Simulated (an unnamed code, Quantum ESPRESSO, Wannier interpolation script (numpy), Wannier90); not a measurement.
# VS2: intrinsic Hall effects, part 3 of 3

How large a transverse current does the Berry curvature of VS2 drive, and how does it follow the filling?

Quantum ESPRESSO and Wannier90; PBE, plane waves, spinors with spin–orbit coupling; Wannier interpolation.

So far. Step 2 (The state with spin–orbit coupling): The largest moment ends at 0.69 μB, far under the largest typed one. Step 6 (A changed input): The number of functions must equal the number of projections that were written, unless a subset of them is selected.

**10. Sums over the zone**

Level of this step: Wannier interpolation of PBE plane-wave DFT on spinors with spin-orbit coupling, PseudoDojo norm-conserving fully relativistic potentials; rigid bands, intrinsic parts; majority spin along the axis (Wannier interpolation script (numpy)).

The Berry curvature peaks sharply where spin–orbit coupling splits states near the Fermi energy, so the sum is repeated on finer meshes, and a temperature smooths the occupation step.

A script takes Wannier90's subspace and gauge as they are, with no iterations of its own, and reads the exact spin matrices. Pairs of states closer than 0.02 eV are damped in the spin and orbital sums (the key broadening serves the optics alone). Meshes are rounded to multiples of the Wannier mesh, and the results are averaged over the point group, which imposes its zeros and equalities. Vectors are given as (σ_yz, σ_zx, σ_xy). The axis is that of the majority spin, which the programs print as a positive magnetization (up less down electrons); the magnetic moment of electrons points against their spin, so papers that count along it give the other sign.

berry.in reads:

```
seed = w
model = wannier90
reduce_mesh = true
fermi_energy = 7.90078
temperature = 300
threads = 4
electrons = 17
moments = 0.000 0.000 0.695  0.000 -0.000 -0.047  0.000 -0.000 -0.047
meshes = 30 30 30  60 60 60  90 90 90
outer_window = -6.67 19.97
frozen_window = -6.67 10.9
broadening = 0.1
plane = -0.5 -0.5 -0.0  1 0 0  0 1 0
plane_points = 61
node_window = 0.2
node_mesh = 14
```

Run with:

```
$ python berry.py berry.in
```

The program printed:

```text
Wannier interpolation of Berry-phase quantities

 bands 44, functions 28, k-points 125 (5 5 5), neighbours 8
 states in the outer window: 36 to 42; frozen: 22 to 25
 subspace: Omega_I = 31.7320 A^2 [...]; least singular value of the projections 2.23e-01; [...]; share on the trial orbitals 0.9815
 total spread 37.7120 A^2
   n      centre (A)                     spread (A^2)
   1    0.0000    0.0000    0.0000     4.2913
   2    0.0000    0.0000    0.0000     4.4711
   3    0.0000    0.0000    0.0000     0.8933
   4    0.0000    0.0000    0.0000     0.9647
   5    0.0000    0.0000    0.0000     0.8802
   6    0.0000    0.0000    0.0000     0.9371
[...]
sums are averaged over 12 operations of the point group (6 with time reversal)
 Fermi level of the model for 17 electrons at 300 K: 7.8594 eV (-41 meV from the typed one)
 model ready after 7 s

 anomalous Hall conductivity at the Fermi level (S/cm)
   mesh            T = 0: yz          zx          xy    |  T: yz          zx          xy       seconds   points summed
   30   30   30          0.0         0.0       -58.1  |         0.0         0.0       -84.8      10.7     27000
   60   60   60          0.0         0.0      -121.5  |         0.0         0.0      -112.9       9.5     23625
   90   90   90          0.0         0.0       -85.1  |         0.0         0.0      -108.2      28.6     72500
 mesh 30 30 30: spin Hall z:xy x:yz y:zx      11.4     -52.7      -0.8; orbital    -848.0      -4.2    2126.5; Nernst   0.000   0.000   1.070
 mesh 60 60 60: spin Hall z:xy x:yz y:zx       1.0     -43.7      -1.0; orbital    -852.6      -4.2    2140.9; Nernst   0.000   0.000   1.302
 mesh 90 90 90: spin Hall z:xy x:yz y:zx       2.7     -42.9      -1.0; orbital    -851.4      -4.2    2137.9; Nernst   0.000   0.000   1.439
 largest part removed by the averaging on the shifted mesh 30 30 30 (noise of model and mesh): ahc 2, shc 18, ohc 20

 at the Fermi level, T = 300 K: states below 17.000, density of states 1.313 /eV a cell
 anomalous Nernst conductivity yz zx xy (A/(m K)):     0.000     0.000     1.439
 plasma energies xx yy zz (eV):    2.912    2.912    0.655
 spin moment of the model (muB):    0.000    0.000    0.731
 orbital moment about the atoms (muB):   0.0000   0.0000  -0.0109
 spin Hall conductivity ((hbar/e) S/cm); rows current, columns field
   x        -5.5        0.0        0.0
             0.0        5.5      -42.9
             0.0        1.0        0.0
   y         0.0        5.5       42.9
             5.5        0.0        0.0
            -1.0        0.0        0.0
   z         0.0        2.7        0.0
            -2.7        0.0        0.0
             0.0        0.0        0.0
 orbital (atom-centred) Hall conductivity ((hbar/e) S/cm); rows current, columns field
   x        56.9        0.0        0.0
             0.0      -56.9       -4.2
             0.0    -2137.9        0.0
   y         0.0      -56.9        4.2
           -56.9        0.0        0.0
          2137.9        0.0        0.0
   z         0.0     -851.4        0.0
           851.4        0.0        0.0
             0.0        0.0        0.0
[...]
curvature map on 61 x 61 points: largest |Omega| x y z (A^2)        0.5        0.9       14.8

 touching points of neighbouring bands within 0.2 eV: 3 found (3 s; the search isn't exhaustive)
    k (fractional)              lower band  E-EF (eV)  Chern number
   0.2314   0.2314   0.2314       16       0.135       -1
   0.2395   0.2395   0.2395       17       0.146       +1
  -0.2395  -0.2395  -0.2395       17       0.146       -1

 done after 63 s
```

It took 64 s on 4 threads of Arm Neoverse V1, shared host; peak memory 0.43 GiB.

Counting electrons on the dense mesh moves the Fermi energy by -41 meV from the typed one; the mesh and smearing of the self-consistent run and the miss of the model all enter. All sums of the script use the moved value.

The model follows the run's bands within 1.5 eV of the Fermi energy to 10 meV r.m.s. and 46 meV at worst, inside the 50 and 400 meV that were set as limits.

On the meshes from coarse to fine the Hall conductivity along the spin axis at 300 K reads -85, -113 and -108 S/cm. The last step changes it by about 4 %.

On the meshes from coarse to fine the spin Hall component z:xy at 300 K reads 11, 1 and 3 (hbar/e) S/cm. The value is small, and the last step changes it by about 2.

T = 300 K, mesh [90, 90, 90]. The anomalous Hall conductivity, xy by shift of the Fermi energy, zero at the neutral filling:

| shift of the Fermi energy (eV) | anomalous Hall conductivity, xy (S/cm) |
| --- | --- |
| -1.50 | -115 |
| -1.25 | -11.9 |
| -1.00 | -99 |
| -0.75 | 34 |
| -0.50 | 85.4 |
| -0.25 | 51.4 |
| 0.00 | -108 |
| 0.25 | 85.4 |
| 0.50 | 243 |
| 0.75 | 231 |
| 1.00 | -67.9 |
| 1.25 | -20.4 |
| 1.50 | -144 |

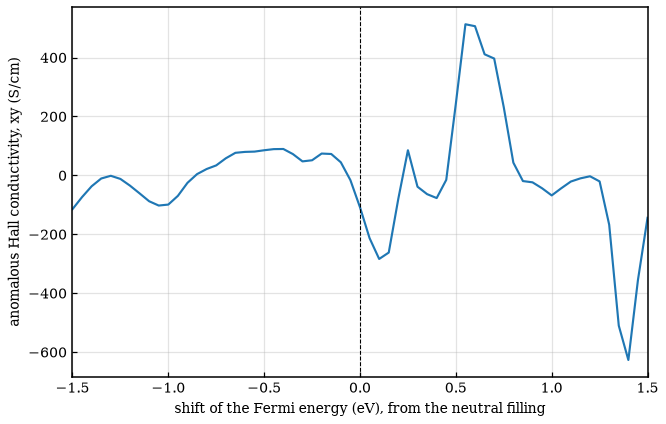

Anomalous Hall conductivity, xy, plotted against shift of the Fermi energy.

T = 300 K, mesh [90, 90, 90]. The anomalous Nernst conductivity, xy by shift of the Fermi energy, zero at the neutral filling:

| shift of the Fermi energy (eV) | anomalous Nernst conductivity, xy (A/(m K)) |
| --- | --- |
| -1.4 | -0.458 |
| -1.2 | 0.371 |
| -1.0 | -0.243 |
| -0.8 | -0.205 |
| -0.6 | -0.0180 |
| -0.4 | 0.104 |
| -0.2 | -0.143 |
| 0.0 | 1.44 |
| 0.2 | -2.90 |
| 0.4 | -0.172 |
| 0.6 | 1.01 |
| 0.8 | 1.72 |
| 1.0 | -0.043 |
| 1.2 | 0.0850 |
| 1.4 | -1.52 |

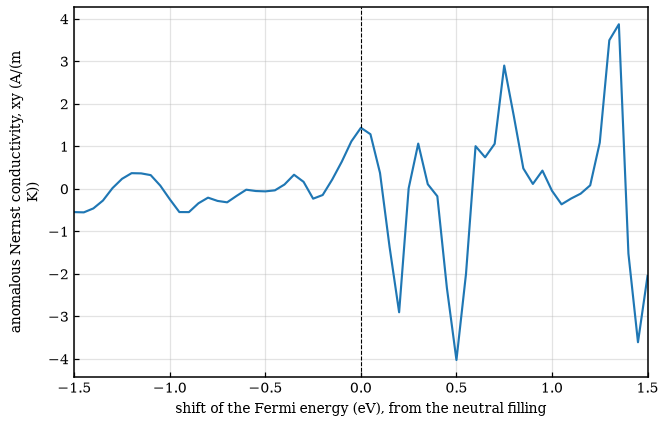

Anomalous Nernst conductivity, xy, plotted against shift of the Fermi energy.

Bands and moments of 0 K. Table of anomalous Nernst conductivity, xy by T:

| T (K) | anomalous Nernst conductivity, xy (A/(m K)) |
| --- | --- |
| 50 | 0.306 |
| 100 | 0.586 |
| 150 | 0.834 |
| 200 | 1.07 |
| 300 | 1.44 |
| 400 | 1.64 |
| 500 | 1.69 |

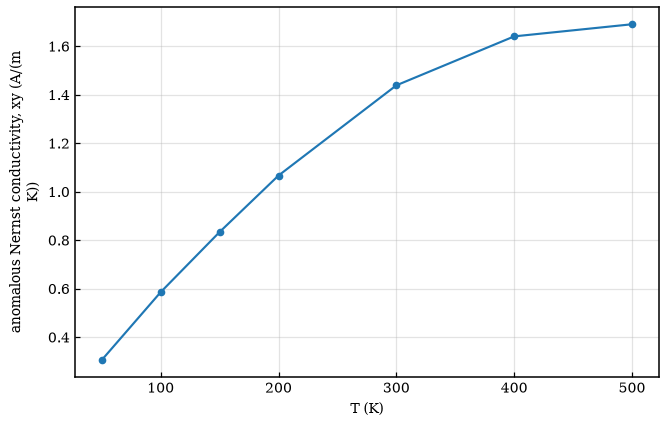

Anomalous Nernst conductivity, xy, plotted against T.

T = 300 K, mesh [90, 90, 90]. Spin Hall conductivity, z:xy against shift of the Fermi energy, zero at the neutral filling:

| shift of the Fermi energy (eV) | spin Hall conductivity, z:xy ((hbar/e) S/cm) |
| --- | --- |
| -1.50 | -28.5 |
| -1.25 | 47.1 |
| -1.00 | 42.2 |
| -0.75 | 41.7 |
| -0.50 | 31.2 |
| -0.25 | 36.4 |
| 0.00 | 2.70 |
| 0.25 | 61.7 |
| 0.50 | 43.8 |
| 0.75 | 26.5 |
| 1.00 | -26.9 |
| 1.25 | -20 |
| 1.50 | -73.1 |

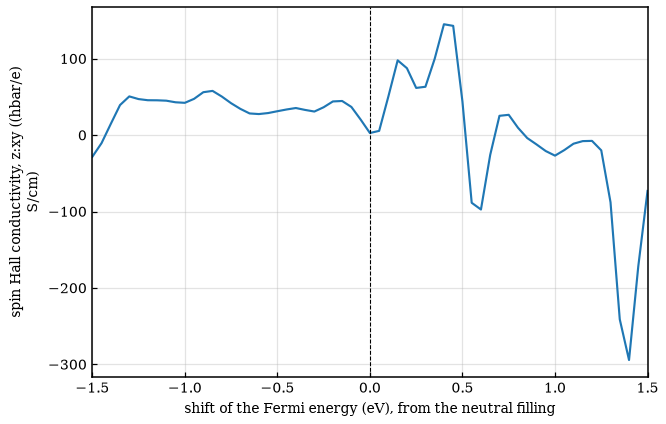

Spin Hall conductivity, z:xy, plotted against shift of the Fermi energy.

The orbital current is built from atom-centred L of all projected shells; its size, and at times its sign, hang on that choice and on the model.

T = 300 K, mesh [90, 90, 90]. Table of orbital Hall conductivity, z:xy by shift of the Fermi energy, zero at the neutral filling:

| shift of the Fermi energy (eV) | orbital Hall conductivity, z:xy ((hbar/e) S/cm) |
| --- | --- |
| -1.4 | 1771 |
| -1.2 | 589 |
| -1.0 | 15.2 |
| -0.8 | -191 |
| -0.6 | -458 |
| -0.4 | -453 |
| -0.2 | -506 |
| 0.0 | -851 |
| 0.2 | -1902 |
| 0.4 | -1857 |
| 0.6 | -1095 |
| 0.8 | -1552 |
| 1.0 | -2342 |
| 1.2 | -2341 |
| 1.4 | -1568 |

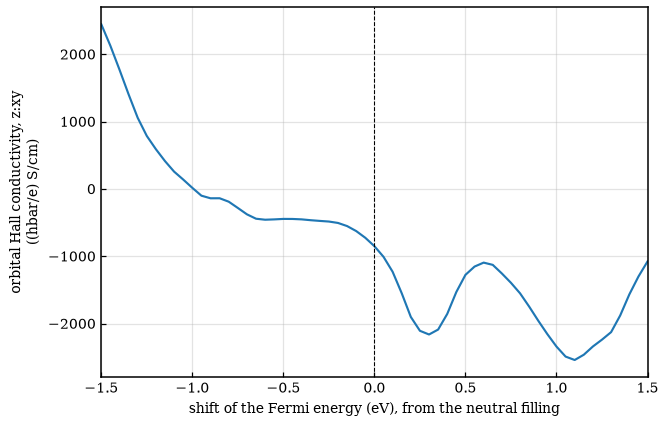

Orbital Hall conductivity, z:xy, plotted against shift of the Fermi energy.

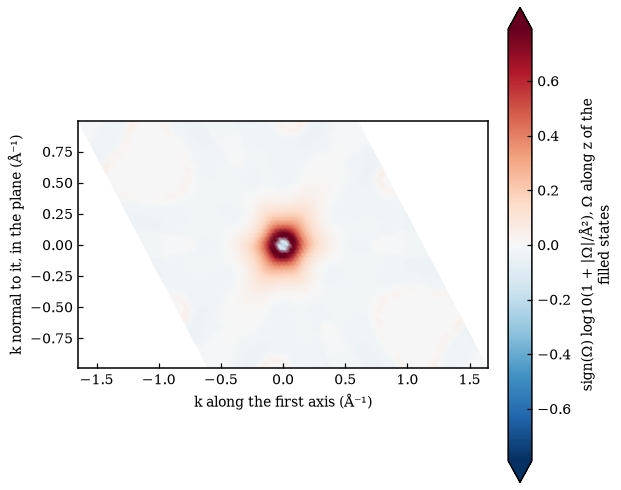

Sign(Ω) log10(1 + |Ω|/Å²), Ω along z of the filled states over k along [1.0, 0.0, 0.0] and k along [0.0, 1.0, 0.0].

Touching points found near the Fermi energy:

| k1 | k2 | k3 | lower band of the model | E - EF (eV) | Chern number (0: line or unresolved) |
| --- | --- | --- | --- | --- | --- |
| 0.2314 | 0.2314 | 0.2314 | 16 | 0.135 | -1 |
| 0.2395 | 0.2395 | 0.2395 | 17 | 0.146 | 1 |
| -0.2395 | -0.2395 | -0.2395 | 17 | 0.146 | -1 |

**11. Spin Hall conductivity by postw90**

postw90 gives one component by its own formula, as a check of size and sign.

w.win reads:

```
(the same file with)
berry = true
berry_task = shc
shc_method = qiao
berry_kmesh = 20 20 20
shc_alpha = 1
shc_beta = 2
shc_gamma = 3
kubo_adpt_smr = false
kubo_smr_fixed_en_width = 0.05
fermi_energy_min = 6.9008
fermi_energy_max = 8.9008
fermi_energy_step = 0.1
```

Run with:

```
$ OMP_NUM_THREADS=1 mpirun -n 4 postw90.x w > shc.out
```

The program printed:

```text
[excerpt: banners, tables of k-points and intermediate centres left out]
                                    SYSTEM
                                    ------
                              Lattice Vectors (Ang)
                    a_1     1.634275   0.943549   6.141342
                    a_2    -1.634275   0.943549   6.141342
                    a_3     0.000000  -1.887098   6.141342
                   Unit Cell Volume:      56.82038  (Ang^3)
                        Reciprocal-Space Vectors (Ang^-1)
                    b_1     1.922316   1.109850   0.341032
                    b_2    -1.922316   1.109850   0.341032
                    b_3     0.000000  -2.219699   0.341032
 *----------------------------------------------------------------------------*
 |   Site       Fractional Coordinate          Cartesian Coordinate (Ang)     |
 +----------------------------------------------------------------------------+
 | v    1   0.00000   0.00000   0.00000   |    0.00000   0.00000   0.00000    |
 | s    1   0.74391   0.74391   0.74391   |   -0.00000   0.00000  13.70576    |
 | s    2   0.25609   0.25609   0.25609   |   -0.00000   0.00000   4.71827    |
 *----------------------------------------------------------------------------*
 *-------------------------------- POSTW90 -----------------------------------*
 |  Number of Wannier Functions               :                28             |
 |  Number of electrons per state             :                 1             |
 |  Scissor shift applied to conduction bands :             0.000             |
 |  Number of valence bands                   :       not defined             |
 |  Fermi energy     :      21 steps from    6.901 to    8.901 eV             |
 |  Output verbosity (1=low, 5=high)          :                 1             |
[... cut ...]
 +----------------------------------------------------------------------------+
 | Completeness relation is fully satisfied [Eq. (B1), PRB 56, 12847 (1997)]  |
 +----------------------------------------------------------------------------+
 |                  b_k Vectors (Ang^-1) and Weights (Ang^2)                  |
 |                  ----------------------------------------                  |
 |            No.         b_k(x)      b_k(y)      b_k(z)        w_b           |
 |            ---        --------------------------------     --------        |
 +----------------------------------------------------------------------------+
 |                           b_k Directions (Ang^-1)                          |
 |                           -----------------------                          |
 |            No.           x           y           z                         |
 |            ---        --------------------------------                     |
 +----------------------------------------------------------------------------+
 Reading restart information from file w.chk :
 written on   at 22:16:47 ... done
 Reading overlaps from w.mmn in get_AA_R
 Reading spin matrices from w.spn in get_SS_R : Created
 Reading spin matrices from w.spn in get_SHC_R : Created
 Reading overlaps from w.mmn in get_SHC_R
 Properties calculated in module  b e r r y
   * Spin Hall Conductivity
     Qiao's SHC (Phys.Rev.B 98.214402)
     Fermi energy scan
 Calculation started
   k-points       wall      diff
 Interpolation grid: 20 20 20
 Using fixed smearing
       fixed smearing width    0.050 eV
 Output data files related to Spin Hall conductivity:
   * w-shc-fermiscan.dat
 All done: postw90 exiting
```

T = 0 K, mesh [20, 20, 20]. Spin Hall conductivity, z:xy against shift of the Fermi energy, zero at the Fermi energy typed for the model:

| shift of the Fermi energy (eV) | spin Hall conductivity, z:xy ((hbar/e) S/cm) |
| --- | --- |
| -1.000 | 9.8 |
| -0.900 | 5.5 |
| -0.800 | 59.7 |
| -0.700 | 38.3 |
| -0.600 | 39.7 |
| -0.500 | -16.5 |
| -0.400 | 4.4 |
| -0.300 | 145 |
| -0.200 | -40.3 |
| -0.100 | 1.2 |
| 0.000 | -74.7 |
| 0.100 | 84 |
| 0.200 | 216 |
| 0.300 | 4.4 |
| 0.400 | 148 |
| 0.500 | -171 |
| 0.600 | -48.6 |
| 0.700 | -15.8 |
| 0.800 | -37.1 |
| 0.900 | -12.1 |
| 1.000 | -5.2 |

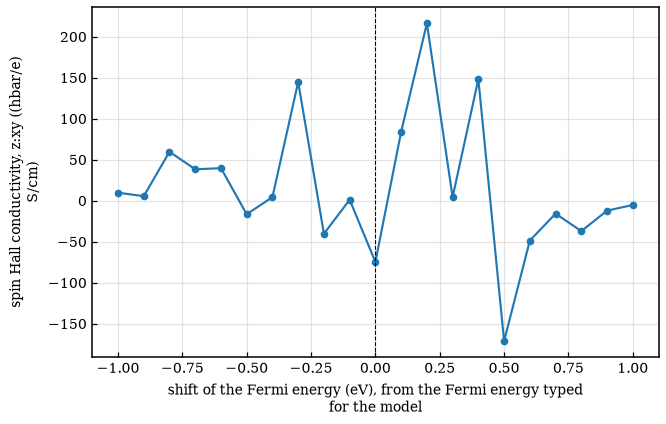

Spin Hall conductivity, z:xy, plotted against shift of the Fermi energy.

The scan is centred on the Fermi energy typed for the model. At zero temperature and on this coarse mesh it is a rough check: at zero shift it gives -74.7, and the dense sum at 300 K gave 2.7 for this component, at a Fermi energy moved by -41 meV. The two also damp close pairs of states differently (0.05 and 0.02 eV), which matters where spin–orbit splittings are that small.

**12. Size in conductance quanta**

The volume an atom is 18.94 Å³, and its cube root, d = 2.67 Å, serves as a length scale. One conductance quantum over that length gives (e²/h)/d = 3.874×10⁻⁵ S / 2.67×10⁻⁸ cm = 1451 S/cm. The computed -108 S/cm is -0.07 of that. For a sample with a resistivity of 50 μΩ cm (σ = 2×10⁴ S/cm, a value assumed for the example) the Hall angle would be -108/20000 = -0.54 %.

**13. Summary of results**

```yaml
state: ferromagnetic
anomalous_hall_conductivity_at_300_k_yz_zx_xy: 0, 0, -108 S/cm
anomalous_nernst_conductivity_at_300_k_yz_zx_xy: 0, 0, 1.44 A/(m K)
spin_hall_conductivity_z_xy_spin_current_field_at_300_k: 3 (hbar/e) S/cm
wannier_functions: 28, miss along the path 10 meV r.m.s. near the Fermi energy
```

What this shows: At 300 K the intrinsic Hall conductivity along the spin axis is -108 S/cm. The spin Hall conductivity z:xy is 3 (hbar/e) S/cm (in doubt, see below). In doubt: the spin Hall value (on the coarsest mesh the averaging over the point group removed a part that isn't small against it). A shift of the Fermi energy by ±0.1 eV moves the largest component between -284 and 44.5 S/cm, so doping, disorder or another functional can change it much. The Nernst value follows the slope of the Hall curve: the Mott formula on that slope gives 1.4 A/(m K) against 1.4 from the full integral. The curvature on the map reaches about 15 Å². The search found 3 touching points with a Chern number within 0.2 eV of the Fermi energy; their charges sum to -1, so the list is not whole. In the results only the spin Hall component with the spin along the moments is given; where spin–orbit splittings are small, it also hangs on the damping of close pairs (0.02 eV here). Only the intrinsic part is computed; wherever there are carriers, scattering adds side-jump and skew parts of either sign. The moments ended far under the typed ones, so the state and its Hall response may hang strongly on the settings. The cell comes from a database of computed structures and need not be a phase that has been made.

[Logs and program files are shortened in this print: banners, set-up blocks, solver, clock and traceback lines can be left out without a mark of their own.]

[Logs are printed without paths, hosts, clocks, repeated set-up lines and the standing remarks that a program may print on its own settings, such as how far it seeks lower states.]

[Hosts, paths, dates, database ids (printed as entryN), source tags and the programs' standing remarks are cut or masked in the printed files.]

[Where a cell is said to come from a database of computed structures, the database is the Materials Project.]

[Lattice constants of own cells that a recipe calls measured were typed without a cited source.]

[This study's Quantum ESPRESSO runs used version 7.5.]
